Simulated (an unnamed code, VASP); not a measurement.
**BiTeBr in two plane-wave programs**

One calculation is typed for both programs; each brings its own data sets and cutoff. How far apart do they land?

Method: plane waves, with VASP 6.6.1 beside it; zone-centre phonons at LDA, in the unnamed code.

In doubt: the program warns that the response may not be converged on this k-mesh, which bears on the force constants and all frequencies.

### Step 1. The structure

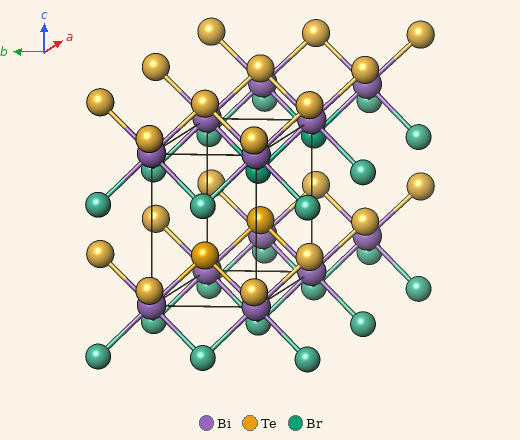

The starting structure, seen from a free direction (bismuth purple, tellurium orange, bromine teal). 2×1×1 cells are drawn. Some periodic images of atoms are drawn too.

### Step 2. The unnamed code: zone-centre phonons, LDA

The unnamed code runs on its default PAW (the set named soft_2) files.

Second derivatives magnify differences that forces hide, and they need a tight electronic threshold.

Input file input.yaml:

```yaml
crystal:
  lattice:
    - [4.3096251506, 0.0, 0.0]
    - [-2.1548125753, 3.7322448612, 0.0]
    - [0.0, 0.0, 6.80777322]
  atoms:
    - { symbol: Bi, position: [0.0, 0.0, 0.0041887577] }
    - { symbol: Te, position: [0.3333333333, 0.6666666667, 0.2562510759] }
    - { symbol: Br, position: [0.6666666667, 0.3333333333, 0.7395601664] }
hamiltonian:
  xc: lda
  pseudopotentials: { kind: paw }
kpoints:
  mp_grid: { grid: [8, 8, 6] }
scf:
  occupations: { method: fixed }
phonons:
  method: dfpt
  qpoints: [[0, 0, 0]]
  dielectric: true
  rigid_motions: translations
```

Run with:

```sh
$ dft run input.yaml --threads 4 --pin off --max-ram 9216MiB --backend cpu --events-out ev --progress --plain --runs-dir out
```

Numbers of over 12 decimals in the logs are rounded to 6 here.

Log:

```text
Engine: dft, x86_64-unknown-linux-gnu
Pseudopotentials: kind: paw
Pseudopotential: Bi, paw, valence charge 15, recommended cutoff 420 eV (normal), Bi.paw
Pseudopotential: Te, paw, valence charge 16, recommended cutoff 420 eV (normal), Te.paw
Pseudopotential: Br, paw, valence charge 7, recommended cutoff 420 eV (normal), Br.paw
Functional definition: SPW92
  exchange = slater_x
  correlation = pw_c
Crystal: 3 atoms, lattice volume = 109.500 Å³
Basis set: ecut = 420 eV, 2153 PW (Γ), exchange–correlation on 60×60×96 points (8 copies of the dense FFT grid, shifted against one another)
Bands: 23, of which v1, the nominal top of the filled ones, is band 19 counted from 1 (18 counted from 0)
Symmetry: 6 space group operations
k-points: 114 of 384 (irreducible under 2 space group operations, time reversal used)
Non-local potential: Bi, projectors of the file, l = 0: 2, l = 1: 2, l = 2: 2, l = 3: 2
Non-local potential: Te, projectors of the file, l = 0: 2, l = 1: 2, l = 2: 2, l = 3: 2
Non-local potential: Br, projectors of the file, l = 0: 2, l = 1: 2, l = 2: 2
PAW form: soft (Blöchl's): semilocal exchange-correlation on the pseudo side does not see the compensation charge
PAW frozen core: Bi, regenerated for the run's functional, and the local potential with it (the file was generated under x = pbe(κ = 0.804, μ = 0.219515), c = pbe(β = 0.066725))
PAW frozen core: Te, regenerated for the run's functional, and the local potential with it (the file was generated under x = pbe(κ = 0.804, μ = 0.219515), c = pbe(β = 0.066725))
PAW frozen core: Br, regenerated for the run's functional, and the local potential with it (the file was generated under x = pbe(κ = 0.804, μ = 0.219515), c = pbe(β = 0.066725))
PAW one-centre angular grid: Bi, 590 points (default); XC on 64 Gauss nodes
PAW one-centre angular grid: Te, 590 points (default); XC on 64 Gauss nodes
PAW one-centre angular grid: Br, 110 points (default); XC on 64 Gauss nodes
Initial density: superposition of atomic densities (neutral atoms: chi_scale 0, normalization atom), corrected by the library's trained network
Initial wavefunctions: pseudopotential atomic-orbital guess
Functional: x = slater, c = lda
SCF iter   1: F=—  HF=-21608.206934 eV  |F-HF|=—  |Δ(HF+E_count)|=         —  Δρ=3.92e-3  dr2=1.61e-2  ethr=1.77e-3  ⟨swp⟩=5.0  Hψ=10795  notcnv=0  defer=171
preconditioner: auto → Resta (q_TF=auto, 2.287 Å⁻¹)  ε∞=3.9  [insulator: Δε(μ)=1.142 eV  Ē_g=8.810 eV  n_scr=22 (ndim 8)  ℏωp=15.1 eV  f_vac=0.083  ε∞_Penn≈3.9]
SCF iter   2: F=—  HF=-21608.202072 eV  |F-HF|=—  |Δ(HF+E_count)|=   4.86e-3  Δρ=2.04e-3  dr2=2.59e-3  ethr=4.25e-5  ⟨swp⟩=3.3  Hψ=4879  notcnv=0  defer=227
SCF iter   3: F=—  HF=-21608.201670 eV  |F-HF|=—  |Δ(HF+E_count)|=   4.02e-4  Δρ=6.90e-4  dr2=4.51e-4  ethr=6.82e-6  ⟨swp⟩=2.6  Hψ=4282  notcnv=0  defer=224
SCF iter   4: F=—  HF=-21608.201635 eV  |F-HF|=—  |Δ(HF+E_count)|=   3.45e-5  Δρ=1.16e-4  dr2=2.61e-5  ethr=1.19e-6  ⟨swp⟩=1.1  Hψ=2766  notcnv=0  defer=220
SCF iter   5: F=—  HF=-21608.201642 eV  |F-HF|=—  |Δ(HF+E_count)|=   6.22e-6  Δρ=2.80e-5  dr2=1.47e-6  ethr=6.87e-8  ⟨swp⟩=2.0  Hψ=3515  notcnv=0  defer=96
SCF iter   6: F=—  HF=-21608.201641 eV  |F-HF|=—  |Δ(HF+E_count)|=   7.73e-7  Δρ=9.22e-6  dr2=2.57e-7  ethr=3.88e-9  ⟨swp⟩=2.5  Hψ=4520  notcnv=0  defer=32
SCF iter   7: F=—  HF=-21608.201641 eV  |F-HF|=—  |Δ(HF+E_count)|=   5.67e-8  Δρ=3.65e-6  dr2=2.17e-8  ethr=6.76e-10  ⟨swp⟩=2.0  Hψ=4688  notcnv=0  defer=32
SCF iter   8: F=—  HF=-21608.201641 eV  |F-HF|=—  |Δ(HF+E_count)|=   2.90e-9  Δρ=9.56e-7  dr2=1.77e-9  ethr=5.71e-11  ⟨swp⟩=2.0  Hψ=4788  notcnv=0  defer=32
SCF iter   9: F=—  HF=-21608.201641 eV  |F-HF|=—  |Δ(HF+E_count)|=  7.68e-10  Δρ=2.74e-7  dr2=1.40e-10  ethr=4.66e-12  ⟨swp⟩=2.1  Hψ=3491  notcnv=0  defer=32
SCF iter  10: F=-21608.201641 eV  HF=-21608.201641 eV  |F-HF|=0.00e0  |Δ(HF+E_count)|=  2.55e-11  Δρ=8.94e-8  dr2=1.11e-11  ethr=1.00e-12  ⟨swp⟩=10.2  Hψ=18191  notcnv=0
SCF 1 converged in 10 iterations: F = -21608.201641 eV  dr2 = 1.11e-11
  greatest PAW one-centre occupation: 0.999 electrons in one spin orbital (limit 2), on the Te atom at site 1 (counted from 0), in its partial waves of l = 2
NSCF: frozen V_eff on 2 k-points
DFPT response loops at Γ: preconditioner auto → Resta (q_TF=auto, 2.287 Å⁻¹)  ε∞=7.2 (no band partly filled); β = 1.00, the filter's whole step (`scf.mixing.beta` (0.50) is not read by the response loops at its default; to damp them type it under 1.00, their step now; it binds the ground state too); Broyden in place of MSR1
── the response to a field inside a basis, on 8×8×6 k-points: an SCF that follows is theirs, and a resumed run solves both again ──
Bands: 20, of which v1, the nominal top of the filled ones, is band 19 counted from 1 (18 counted from 0)
k-points: 108 of 384 (irreducible under 2 space group operations, time reversal used)
Initial density: handed on by an earlier stage of this run
Initial wavefunctions: pseudopotential atomic-orbital guess (no wavefunctions were taken with the density)
Eigensolver: Dense (108 Hₖ)
SCF iter   1: F=—  HF=-21608.198191 eV  |F-HF|=—  |Δ(HF+E_count)|=         —  Δρ=7.85e-5  dr2=3.11e-6  ethr=1.00e-1
preconditioner: auto → Resta (q_TF=auto, 2.287 Å⁻¹)  ε∞=5.0  [insulator: Δε(μ)=1.391 eV  Ē_g=7.542 eV  n_scr=22 (ndim 8)  ℏωp=15.1 eV  f_vac=0.075  ε∞_Penn≈5.0]
SCF iter   2: F=—  HF=-21608.198191 eV  |F-HF|=—  |Δ(HF+E_count)|=   5.22e-8  Δρ=4.15e-5  dr2=7.35e-7  ethr=8.19e-9
SCF iter   3: F=-21608.198191 eV  HF=-21608.198191 eV  |F-HF|=2.55e-8  |Δ(HF+E_count)|=   2.04e-7  Δρ=8.96e-6  dr2=9.11e-8  ethr=1.93e-9
SCF 1 converged in 3 iterations: F = -21608.198191 eV  dr2 = 9.11e-8
DFPT response loops at Γ: preconditioner auto → Resta (q_TF=auto, 2.287 Å⁻¹)  ε∞=6.6 (no band partly filled); β = 1.00, the filter's whole step (`scf.mixing.beta` (0.50) is not read by the response loops at its default; to damp them type it under 1.00, their step now; it binds the ground state too); Broyden in place of MSR1
WARN: field response: ε∞ stands inside a basis, on 8×8×6 points; the force constants stand on the 8×8×6 k-mesh, whose period is 10.19 times the interband length at k = (0.0000, 0.0000, -0.5000), direct gap 1.174 eV, under 14: take them and everything formed from them as unconverged, and compare with a denser kpoints.mp_grid
SCF converged after 10 iterations
Free energy (F): -21608.201641 eV
Harris-Foulkes:  -21608.201641 eV  (|F-HF|=0.00e0)
Internal energy: -21608.201641 eV  (E = F + TS)
E sigma→0 (E₀):  -21608.201641 eV
Fermi energy:    5.229079 eV
--- Per-component energies (eV) ---
  E_band       = -472.919197
  E_kinetic    = 616.485584
  E_local      = -3850.635009  (includes V_loc(G=0)·N_el)
  E_nonlocal   = 332.337321
  E_hartree    = 1733.137683
  E_xc         = -535.281600
  E_vxc        = -353.850321  (∫ρ·V_xc dr)
  E_paw        = -17023.136298  (= ΣΔE_a)
  E_vpaw       = -683.531380  (= ΣTr[D̂ρ^β])
  E_aug_tail   = -0.000718  (compensation charges beyond the density's cutoff)
  E_ewald      = -2881.988892
  E_core_change = 0.880288  (= ΣΔE_core)
  E_smearing   = -0.000000  (= −TS)
  E_closure    = 0.000000  (closes the sum)
  Σ components = -21608.201641   (vs F -21608.201641, Δ=0.00e0)
--- Band table (eV; the first three rows and the last of 114) ---
  k-point 0: bands = [... 15 lower, 3.4515, 4.5946, 4.7566, 4.7566, 6.7748, 7.7114, 7.7114, 11.3988]
  k-point 1: bands = [... 15 lower, 3.4474, 4.7639, 4.7759, 4.7759, 6.6921, 7.6687, 7.6687, 11.5158]
  k-point 2: bands = [... 15 lower, 3.4394, 4.8154, 4.8154, 5.0657, 6.5061, 7.5840, 7.5840, 11.5773]
  k-point 113: bands = [... 15 lower, 2.3650, 4.0026, 4.2707, 4.9041, 7.7947, 8.5798, 8.7652, 11.5323]
--- Phonons (Γ-DFPT): 6 representative perturbations + reference, on 114 of 384 k-points (Σ response iterations 18) ---
  k mesh reduced under 2 symmetry operations, with k and −k counted as one. Each operation leaves every solved perturbation unchanged. A smaller set is not considered because the run solves the response to a homogeneous field
  ASR residual: 1.149e-4 → 0.000e0 eV/Å²; symmetrization residual: 3.664e-5 eV/Å²
  ASR residual per site (eV/Å²): 4.15e-5 7.54e-5 1.15e-4
  Γ frequencies (cm⁻¹): 0.00 0.00 0.00 72.88 72.88 108.20 111.50 111.50 153.83
  ε∞ (high-frequency dielectric tensor):
       11.532724    -0.000000     0.000000
        0.000000    11.532724     0.000000
        0.000000     0.000000     5.735877
  ε⁰ (static dielectric tensor: ions relaxed, cell fixed):
       32.154650     0.000000     0.000000
        0.000000    32.154650     0.000000
        0.000000     0.000000     6.751369
  ε⁰ − ε∞ (ionic part):
       20.621926     0.000000     0.000000
        0.000000    20.621926     0.000000
        0.000000     0.000000     1.015492
  softest optical mode at Γ: 72.88 cm⁻¹; the repairs (sum rule, projections) moved no ω² at Γ by more than (1.23 cm⁻¹)²
  Born effective charges Z* (e; rows j = field, columns β = displacement):
    site 0:
         5.05889   -0.00000    0.00000
        -0.00000    5.05889    0.00000
         0.00000    0.00000    1.34650
    site 1:
        -2.14213    0.00000   -0.00000
         0.00000   -2.14213   -0.00000
        -0.00000   -0.00000   -0.00294
    site 2:
        -2.91677   -0.00000   -0.00000
         0.00000   -2.91677   -0.00000
        -0.00000   -0.00000   -1.34356
  Z* charge neutrality: 1.030e-2 e pre-enforcement
  solved inside a basis spanned on kpoints, on 8×8×6 k-points, its susceptibility summed on 16×16×10: ε∞ is read to err by 4.2e-2, Z* by 4.6e-2 e (field_mesh: kpoints solves on kpoints); Z* is corrected for what the basis lacks
  optical modes at Γ without the LO–TO term, one row a degenerate level:
      ω (cm⁻¹)  modes    IR ((D/Å)²/amu)
         72.88      2            10.5205
        108.20      1             0.5017
        111.50      2             1.7022
        153.83      1             0.2196
  optical modes at Γ + LO–TO along q̂ = [1.0000, 0.0000, 0.0000]:
      ω (cm⁻¹)  modes    IR ((D/Å)²/amu)
         72.88      1             5.2603
        102.25      1             0.8413
[...]
optical modes at Γ + LO–TO along q̂ = [0.0000, 1.0000, 0.0000]:
      ω (cm⁻¹)  modes    IR ((D/Å)²/amu)
[...]
108.20      1             0.5017
        111.50      1             0.8511
        132.70      1             5.2701
        153.83      1             0.2196
  optical modes at Γ + LO–TO along q̂ = [0.0000, 0.0000, 1.0000]:
      ω (cm⁻¹)  modes    IR ((D/Å)²/amu)
         72.88      2            10.5205
        111.50      2             1.7022
        115.31      1             0.4322
        156.60      1             0.2892
--- Phonons (arbitrary-q DFPT): 1 explicit q-point ---
  q = [0, 0, 0] (of the zone-centre solve; hermiticity 8.36e-6, symmetrization 3.71e-6): -0.00 -0.00 0.00 72.88 72.88 108.20 111.50 111.50 153.83
  sum rule: each row above includes the acoustic sum rule's correction from the zone centre's row sums; it moved no ω² by more than (0.63 cm⁻¹)²
```

The job ended after 92 s (4 threads of Intel Xeon at 2.60GHz (Ice Lake), shared host; peak memory 1.6 GiB).

The column dr2 measures how far the density is from self-consistency, as an energy; F and HF (Harris–Foulkes) agree once it is small.

[end of part 1 of 3]

[Lines on the potential files, build, host, timing and source positions are cut from VASP's logs without a mark.]

[Logs are printed without paths, hosts, clocks, repeated set-up lines and the standing remarks that a program may print on its own settings, such as how far it seeks lower states.]

[Hosts, paths, dates, database ids (printed as entryN), source tags and the programs' standing remarks are cut or masked in the printed files.]
